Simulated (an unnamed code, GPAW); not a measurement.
# WSeS (model structure) sheet: optical absorption, part 2 of 2

Wanted: the polarisability per area and the absorbance of a WSeS (model structure) sheet. The cell was made here by substitution or stacking, whether or not such a phase is known. The cell is first relaxed with the unnamed code.

GPAW 26.7.0; DFT, PBE, plane-wave PAW (GPAW data sets), scalar-relativistic, RPA, optical limit.

So far: The structure; Relaxation.

## Step 3: Ground state

First the ground state: is it a metal or has it a gap?

This step: DFT, PBE, plane-wave PAW (GPAW data sets), scalar-relativistic, ground state (GPAW 26.7.0).

The cell differs from the one that the last finished run ended in (c 30.277 → 19.125 Å).

gs.py

```python
from ase import Atoms
from ase.dft.bandgap import bandgap
from gpaw import GPAW, PW, FermiDirac

atoms = Atoms(['W', 'Se', 'S'],
              cell=[[3.251916839392, -0.000000002843, 0.000000000000],
                    [-1.625958417233, 2.816242595329, 0.000000000000],
                    [0.000000000000, 0.000000000000, 19.125000000000]],
              scaled_positions=[[1.000000000000, 1.000000000000, 0.495406698800],
                                [0.333333333333, 0.666666666667, 0.584978641600],
                                [0.333333333333, 0.666666666667, 0.415021358400]],
              pbc=[True, True, False])
atoms.calc = GPAW(mode=PW(500), xc='PBE', kpts={'size': (8, 8, 1), 'gamma': True},
                  occupations=FermiDirac(0.05), maxiter=150, txt='gs.txt')
print('energy (eV)', atoms.get_potential_energy())
print('Fermi level (eV)', atoms.calc.get_fermi_level())
print('valence electrons', atoms.calc.get_number_of_electrons())
print('gap (eV)', bandgap(atoms.calc, output=None)[0])
print('direct gap (eV)', bandgap(atoms.calc, direct=True, output=None)[0])
atoms.calc.write('gs.gpw')
```

Launch:

```bash
OMP_NUM_THREADS=1 python gs.py
```

Numbers of over 12 decimals in the logs are rounded to 6 here.

Output:

```text
__  _  _
 | _ |_)|_||  |
 |__||  | ||/\| - 26.7.0

Versions:
  Python: 3.12.14
  ASE:    3.29.0
  Numpy:  2.5.5
  Scipy:  1.18.1
  Libxc:  7.0.0

Input parameters:
  mode=PW(ecut=500.0),
  kpts=MonkhorstPack(size=(8, 8, 1), gamma=True),
  maxiter=150,
  occupations=Occupations(name='fermi-dirac', width=0.05, fixmagmom=False),
  xc=XC(name='PBE')

Diagonalizing LCAO Hamiltonian
Converting LCAO to pw mode

       Se

            W

       S

Atoms  # Å, Bohr magnetons
|   | symbol |        x |        y |         z |    initial magnetic moments |
| 0 |      W | 1.625958 | 2.816243 |  9.474653 | ( 0.0000,  0.0000,  0.0000) |
| 1 |     Se | 0.000000 | 1.877495 | 11.187717 | ( 0.0000,  0.0000,  0.0000) |
| 2 |      S | 0.000000 | 1.877495 |  7.937283 | ( 0.0000,  0.0000,  0.0000) |

Unit cell  # Å
| periodic |         x |         y |         z |   lengths |     angles |
|      yes |  3.251917 | -0.000000 |  0.000000 |  3.251917 |  90.000000 |
|      yes | -1.625958 |  2.816243 |  0.000000 |  3.251917 |  90.000000 |
|       no |  0.000000 |  0.000000 | 19.125000 | 19.125000 | 120.000000 |

Number of symmetries: 6
Symmetry operations  # r_c * U_cc + t_c -> r_c
|   | kind |            matrix            |
| 0 |  σ   |  1, 1, 0,  0,-1, 0,  0, 0, 1 |
| 1 |  E   |  1, 0, 0,  0, 1, 0,  0, 0, 1 |
| 2 |  C3  |  0, 1, 0, -1,-1, 0,  0, 0, 1 |
| 3 |  σ   |  0,-1, 0, -1, 0, 0,  0, 0, 1 |
| 4 |  σ   | -1, 0, 0,  1, 1, 0,  0, 0, 1 |
| 5 |  C3  | -1,-1, 0,  1, 0, 0,  0, 0, 1 |

BZ-sampling:
  Number of BZ points: 64
  Number of IBZ points: 10

  Monkhorst-Pack size: [8, 8, 1]
  Monkhorst-Pack shift: [0.0625, 0.0625, 0.0]

K-points  # in reciprocal-cell coordinates
|   |                                coordinates |     weight |
| 0 | (  0.00000000,   0.00000000,   0.00000000) | 0.01562500 |
| 1 | (  0.12500000,   0.00000000,   0.00000000) | 0.09375000 |
| 2 | (  0.25000000,  -0.12500000,   0.00000000) | 0.09375000 |
| 3 | (  0.25000000,   0.00000000,   0.00000000) | 0.09375000 |
| 4 | (  0.37500000,  -0.12500000,   0.00000000) | 0.18750000 |
| 5 | (  0.37500000,   0.00000000,   0.00000000) | 0.09375000 |
| 6 | (  0.37500000,   0.37500000,   0.00000000) | 0.09375000 |
| 7 | (  0.50000000,   0.25000000,   0.00000000) | 0.09375000 |
| 8 | (  0.50000000,   0.37500000,   0.00000000) | 0.18750000 |
| 9 | (  0.50000000,   0.50000000,   0.00000000) | 0.04687500 |

Plane wave coefficients: 4478
Cutoff: 500.0 eV

Spin-components: 1 (collinear spins)
Bands:           20
Projectors:      16
Spin-degeneracy: 2
Datatype:        complex128

Parallelization:
  kpt:    1
  domain: 1
  band:   1

Density:
  Valence electrons: 26.0
  Components: 1
  Grid points: [ 18  18 100]
  Charge: 0.0  # |e|

Potential:
  Grid points: [ 18  18 100]

species:
  W:
    name:    Tungsten
    id:
    Z:       74.0
    valence: 14
    core:    60
    charge:  0.0  # [|e|]
    compensation charges:
      type: gauss
      rc: 0.40  # [Å]
      lmax: 2
    cutoffs:
      filter: 2.36  # [Å]
      core: 3.02  # [Å]
    projectors
    | kind |    occ | energy [eV] | rcut [Å] |
    |   5s |  2.000 |     -78.830 |    1.344 |
    |   6s |  2.000 |      -5.697 |    1.344 |
    |   5p |  6.000 |     -43.233 |    1.355 |
    |   6p |  0.000 |      -1.367 |    1.355 |
    |   5d |  4.000 |      -4.494 |    1.228 |
    |    d |        |      22.717 |    1.228 |

    Using partial waves for W as LCAO basis

  Se:
    name:    Selenium
    id:
    Z:       34.0
    valence: 6
    core:    28
    charge:  0.0  # [|e|]
    compensation charges:
      type: gauss
      rc: 0.27  # [Å]
      lmax: 2
    cutoffs:
      filter: 1.77  # [Å]
      core: 2.67  # [Å]
    projectors
    | kind |    occ | energy [eV] | rcut [Å] |
    |   4s |  2.000 |     -17.277 |    0.847 |
    |   4p |  4.000 |      -6.512 |    1.005 |
    |    s |        |       9.935 |    0.847 |
    |    p |        |      20.699 |    1.005 |
    |    d |        |       0.000 |    0.847 |

    Using partial waves for Se as LCAO basis

  S:
    name:    Sulfur
    id:
    Z:       16.0
    valence: 6
    core:    10
    charge:  0.0  # [|e|]
    compensation charges:
      type: gauss
      rc: 0.24  # [Å]
      lmax: 2
    cutoffs:
      filter: 1.77  # [Å]
      core: 1.66  # [Å]
    projectors
    | kind |    occ | energy [eV] | rcut [Å] |
    |   3s |  2.000 |     -17.254 |    0.974 |
    |   3p |  4.000 |      -7.008 |    0.979 |
    |    s |        |       9.957 |    0.974 |
    |    p |        |      20.203 |    0.979 |
    |    d |        |       0.000 |    0.900 |

    Using partial waves for S as LCAO basis

Reference energy: -515732.823683  # eV

eigensolver:
  PPCG
  Converge bands: occupied
  niter=2

density mixing:
  MSR1-Mixer
  Pratt-step length: 0.05
  Maximum mixing coefficient: 0.75
  Old densities: 10
  SVD Regularization: 0.005
  Good broyden scale: 1.0
  Trust region scale: 1.0
  Backstep threshold: 4.0
  History deletion threshold: 6.0
  Fourier metric: weight=20.0, sigma=0.015

occupation numbers:
  Fermi-Dirac:
    width: 0.0500  # eV

poisson solver:
  ecut: 4000.0  # eV

xc functional:
  name: PBE with 2 nearest neighbor stencil

convergence criteria:
- Maximum [total energy] change in last 3 cyles: 0.0005 eV / valence electron
- Maximum integral of absolute [dens]ity change: 0.0001 electrons / valence electron
- Maximum integral of absolute [eigenst]ate change: 4e-08 eV^2 / valence electron
maximum number of iterations: 150

SCF iterations
|iter     |      energy | eigst |  dens |
|iter:   1||  -21.509736 | +0.07 |       |
|iter:   2||  -21.460783 | -1.58 | -1.19 |
|iter:   3||  -21.437131 | -1.40 | -1.23 |
|iter:   4||  -21.298439 | -1.60 | -1.50 |
|iter:   5||  -21.234389 | -2.12 | -1.67 |
|iter:   6||  -21.221988 | -2.62 | -1.92 |
|iter:   7||  -21.219551 | -3.33 | -2.19 |
|iter:   8||  -21.219564c| -4.36 | -3.04 |
|iter:   9||  -21.219567c| -4.93 | -3.58 |
|iter:  10||  -21.219567c| -5.41 | -4.25c|
|iter:  11||  -21.219567c| -5.81 | -4.88c|
|iter:  12||  -21.219568c| -6.22 | -5.36c|
|iter:  13||  -21.219568c| -6.60 | -5.97c|
|iter:  14||  -21.219568c| -7.02 | -6.38c|
|iter:  15||  -21.219568c| -7.37 | -6.72c|
|iter:  16||  -21.219568c| -7.61c| -6.83c|

Converged in 16 steps
Energy contributions relative to reference atoms: (reference = -515732.823683)

Energy contributions:
  Kinetic:          16.063924
  Coulomb:         -18.039076
  Zero:              0.028094
  External:          0.000000
  Xc:              -19.272511
  Entropy:          -0.000000
  Spinorbit:         0.000000
  ----------------------------
  Free energy:     -21.219568
  Extrapolated:    -21.219568

dipole moment: (2.198466, 12.700622, 0.051394)  # |e|*Ang

Fermi level: -0.085
Eigenvalues  # (at kpt = [0.000, 0.000, 0.000])
| band index |      eig [eV] | occ [0-2] |
|          0 |       -74.791 |     2.000 |
|        ... |               |           |
|          5 |       -14.207 |     2.000 |
|          6 |        -7.131 |     2.000 |
|          7 |        -3.644 |     2.000 |
|          8 |        -3.644 |     2.000 |
|          9 |        -3.165 |     2.000 |
|         10 |        -2.229 |     2.000 |
|         11 |        -2.229 |     2.000 |
|         12 |        -1.029 |     2.000 |
|         13 |         1.934 |     0.000 |
|         14 |         1.934 |     0.000 |
|         15 |         2.176 |     0.000 |
|         16 |         2.176 |     0.000 |
|         17 |         3.512 |     0.000 |
|         18 |         4.247 |     0.000 |
|         19 |         4.362 |     0.000 |

Gap: 1.990 eV
Transition (v -> c):
  (s=0, k=0, n=12, [0.00, 0.00, 0.00]) -> (s=0, k=6, n=13, [0.38, 0.38, 0.00])
Direct/indirect transitions are different
Direct gap: 2.080 eV
Transition at: (s=0, k=6, n=12, [0.38, 0.38, 0.00])
vacuum-level: 4.462  # V

--- standard output ---
energy (eV) -21.219568
Fermi level (eV) -0.085208
valence electrons 26.0
gap (eV) 1.990176
direct gap (eV) 2.079741
```

Numbers from this step:

* energy: -21.22 eV
* Fermi energy: -0.08521 eV
* gap on the k-mesh: 1.990 eV
* direct gap on the mesh: 2.080 eV
* electrons: 26

There is a gap, 1.99 eV on this mesh (points off the mesh can give less), so no carriers' term is needed.

## Step 4: Bands for the response

At the fixed density, many empty bands are solved on the mesh of the response, since the spectrum sums over them.

This step: DFT, PBE, plane-wave PAW (GPAW data sets), scalar-relativistic, bands at fixed density (GPAW 26.7.0).

nscf.py

```python
from ase.dft.bandgap import bandgap
from gpaw import GPAW, FermiDirac

calc = GPAW('gs.gpw').fixed_density(kpts={'size': (20, 20, 1), 'gamma': True}, nbands=52, convergence={'bands': 46},
                                    occupations=FermiDirac(0.001), txt='nscf.txt')
print('gap (eV)', bandgap(calc, output=None)[0])
print('direct gap (eV)', bandgap(calc, direct=True, output=None)[0])
print('top band over the Fermi level (eV)', min(calc.get_eigenvalues(kpt=k)[45] for k in range(len(calc.get_ibz_k_points()))) - calc.get_fermi_level())
calc.write('full.gpw', mode='all')
```

Launch:

```bash
OMP_NUM_THREADS=1 python nscf.py
```

Output:

```text
Diagonalizing LCAO Hamiltonian
Converting LCAO to pw mode
convergence criteria:
- Maximum integral of absolute [eigenst]ate change: 4e-08 eV^2 / valence electron
maximum number of iterations: 150

SCF iterations
|iter     |      energy | eigst |  dens |
|iter:   1||             | +3.43 |       |
|iter:   2||             | +2.02 |       |
|iter:   3||             | +1.03 |       |
|iter:   4||             | -0.03 |       |
|iter:   5||             | -1.03 |       |
|iter:   6||             | -1.90 |       |
|iter:   7||             | -2.72 |       |
|iter:   8||             | -3.47 |       |
|iter:   9||             | -4.18 |       |
|iter:  10||             | -4.86 |       |
|iter:  11||             | -5.47 |       |
|iter:  12||             | -6.00 |       |
|iter:  13||             | -6.45 |       |
|iter:  14||             | -6.84 |       |
|iter:  15||             | -7.21 |       |
|iter:  16||             | -7.60c|       |
SCF steps: 16
  __  _  _
 | _ |_)|_||  |
 |__||  | ||/\| - 26.7.0

Versions:
  Python: 3.12.14
  ASE:    3.29.0
  Numpy:  2.5.5
  Scipy:  1.18.1
  Libxc:  7.0.0

Input parameters:
  mode=PW(ecut=500.0),
  convergence={'bands': 46},
  gpts=array([ 18,  18, 100]),
  kpts=MonkhorstPack(size=(20, 20, 1), gamma=True),
  maxiter=150,
  nbands=52,
  occupations=Occupations(name='fermi-dirac', width=0.001, fixmagmom=False),
  parallel={},
  xc=XC(name='PBE')

--- standard output ---
gap (eV) 1.771543
direct gap (eV) 1.771543
top band over the Fermi level (eV) 17.218746
```

Numbers from this step:

| Item | Value |
| --- | --- |
| gap on the k-mesh | 1.772 eV |
| direct gap on the mesh | 1.772 eV |

## Step 5: Dielectric function, RPA

Local fields let the induced charge screen the field inside the cell, which as a rule lowers ε, most along directions where the density is uneven.

This step: DFT, PBE, plane-wave PAW (GPAW data sets), scalar-relativistic, RPA, optical limit (GPAW 26.7.0).

df.py

```python
from gpaw.response.df import DielectricFunction

df = DielectricFunction('full.gpw', frequencies={'type': 'nonlinear', 'domega0': 0.03, 'omega2': 8},
                        ecut=60,
                        eta=0.1,
                        nbands=46,
                        truncation='2D',
                        txt='df.txt')
for direction in ['x', 'z']:
    df.get_polarizability(xc='RPA', direction=direction, filename=f'df_{direction}.csv')
```

Launch:

```bash
OMP_NUM_THREADS=1 python df.py
```

Output:

```text
Using integrator: PointIntegrator
NonLinearFrequencyDescriptor(from 0.000 to 97.120 eV, 538 points)
Nonperiodic BCs:  [False False  True]
Using integrator: PointIntegrator
NonLinearFrequencyDescriptor(from 0.000 to 97.120 eV, 538 points)
Nonperiodic BCs:  [False False  True]

Calculating chi0 body with:
    Ground state adapter containing:
    Number of spins: 1
    Number of kpoints: 400
    Number of irreducible kpoints: 44
    Number of completely occupied states: 13
    Number of partially occupied states: 13

    Linear response parametrization:
    q_c: [0.0, 0.0, 0.0]
    Number of frequency points: 538
    Planewave cutoff: 60.0
    Number of bands: 46
    Number of planewaves: 169
    Broadening (eta): 0.1

Integrating chi0 body.

Symmetries of q_c:
    Direct symmetries (Uq -> q): 6
    Indirect symmetries (TUq -> q): 6
In total 12 allowed symmetries.

44 groups of equivalent kpoints. 89.0% reduction.

Integral kind: spectral function

Calculating chi0 optical extensions with:
    Ground state adapter containing:
    Number of spins: 1
    Number of kpoints: 400
    Number of irreducible kpoints: 44
    Number of completely occupied states: 13
    Number of partially occupied states: 13

    Linear response parametrization:
    Number of frequency points: 538
    Planewave cutoff: 60.0
    Number of bands: 46
    Number of planewaves: 169
    Broadening (eta): 0.1
Integrating chi0 head and wings.

Symmetries of q_c:
    Direct symmetries (Uq -> q): 6
    Indirect symmetries (TUq -> q): 6
In total 12 allowed symmetries.

44 groups of equivalent kpoints. 89.0% reduction.

Integral kind: spectral function wings
```

This step gave:

```
static polarisability along x : 6.036 Å
strongest absorbance peak     : 4.034 eV
peak absorbance               : 17.97 %
```

The absorbance of the free sheet, E ∥ x has structure finer than the step of the table below, so its rows give means over 1 eV, whole bins alone (the curve runs from 0 to 15.0 eV). Peaks (eV: height): 3.3: 17.3, 4.0: 18.0, 5.3: 14.6, 11.0: 11.4.

Values under the direct gap are tails of Lorentzian lines. The absorbance of the free sheet, E ∥ x by photon energy; means over each step:

| photon energy (eV) | absorbance of the free sheet, E ∥ x (%) |
| --- | --- |
| 1 | 0.129 |
| 2 | 3.00 |
| 3 | 13.8 |
| 4 | 16.0 |
| 5 | 13.3 |
| 6 | 13.5 |
| 7 | 12.4 |
| 8 | 9.40 |
| 9 | 8.85 |
| 10 | 10.1 |
| 11 | 10.7 |
| 12 | 9.18 |
| 13 | 8.23 |
| 14 | 6.71 |

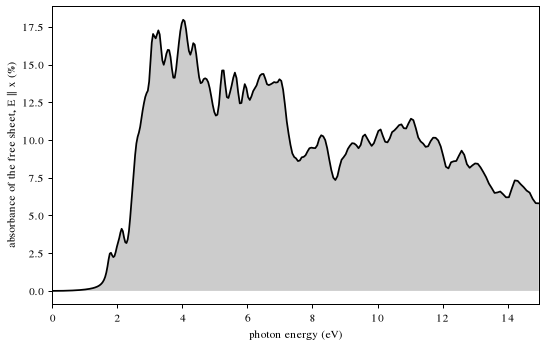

Absorbance of the free sheet, E ∥ x against photon energy.

The Im polarisability per area has structure finer than the step of the table below, so its rows give means over 1 eV, whole bins alone (the curve runs from 0 to 15.0 eV). Peaks (eV: height): E ∥ x 3.1: 10.5, 4.0: 8.65; E ∥ z 9.9: 0.0964, 12.3: 0.139.

Values under the direct gap are tails of Lorentzian lines. Table of Im polarisability per area by photon energy; means over each step:

```csv
photon energy (eV),E ∥ x (Å),E ∥ z (Å)
1,0.175,3.1e-4
2,2.33,8.3e-4
3,8.48,0.00509
4,7.59,0.0113
5,4.87,0.0219
6,4.12,0.0376
7,3.24,0.0481
8,2.04,0.0672
9,1.70,0.0781
10,1.78,0.0829
11,1.71,0.0862
12,1.33,0.127
13,1.09,0.126
14,0.809,0.165
```

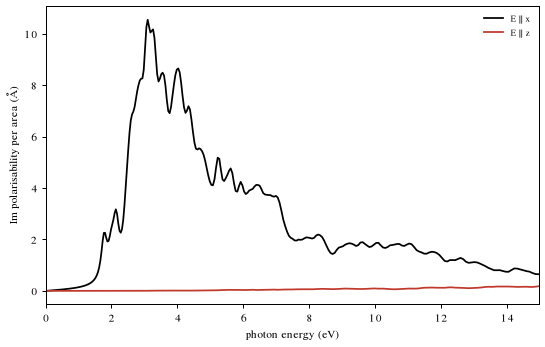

Im polarisability per area, plotted against photon energy.

The Re polarisability per area by photon energy:

```csv
photon energy (eV),E ∥ x (Å),E ∥ z (Å)
0,6.04,0.390
2,8.61,0.397
4,1.37,0.413
6,-0.894,0.430
8,-1.05,0.449
10,-0.682,0.451
12,-1.23,0.489
14,-0.913,0.515
```

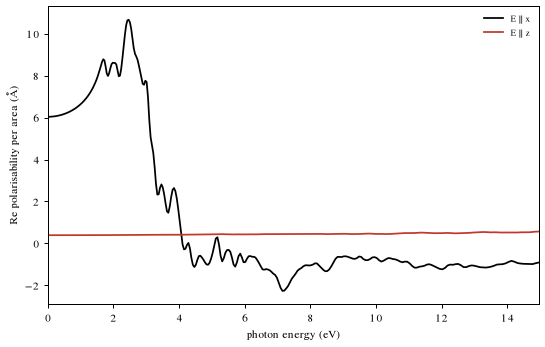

Re polarisability per area against photon energy.

## Step 6: Results

| Quantity | Value |
| --- | --- |
| static polarisability along x | 6.04 Å |
| strongest absorbance peak | 4.03 eV |
| peak absorbance | 18.0 % |

What this shows: At this level (PBE, RPA) the WSeS sheet has a static in-plane polarisability of 6.04 Å and absorbs 3.2 % of green light at normal incidence. In the base run the highest peak of the absorbance is 18.0 % of normally incident light, at 4.03 eV (E ∥ x, up to 15 eV). On the mesh the gap is 1.77 eV and the least direct gap 1.77 eV. Excitons and phonon-assisted transitions are missing; PBE gaps are as a rule too small, which pulls the onset down and the polarisability up. Spin-orbit coupling is left out although heavy atoms are present. The sum runs over mesh points, so small or evenly spaced maxima can still be ripples of the mesh. GPAW gives the polarisability directly, with the Coulomb interaction cut off across the sheet. The mesh misses the corner K of the hexagonal zone, so gaps read from it can be too wide where band edges lie there. In this version of GPAW the matrix elements of the optical limit are incomplete, which can lower ε − 1 by up to a tenth where first-row anions or d states rule, and shift it by more in d metals. Besides steps told in other documents, this task had 1 run with a known fault of program or setting; those not told in a step above aren't shown.

[Machine, clock and banner lines and Python warnings are left out of the logs.]

[Logs are printed without paths, hosts, clocks, repeated set-up lines and the standing remarks that a program may print on its own settings, such as how far it seeks lower states.]

[Hosts, paths, dates, database ids (printed as entryN), source tags and the programs' standing remarks are cut or masked in the printed files.]
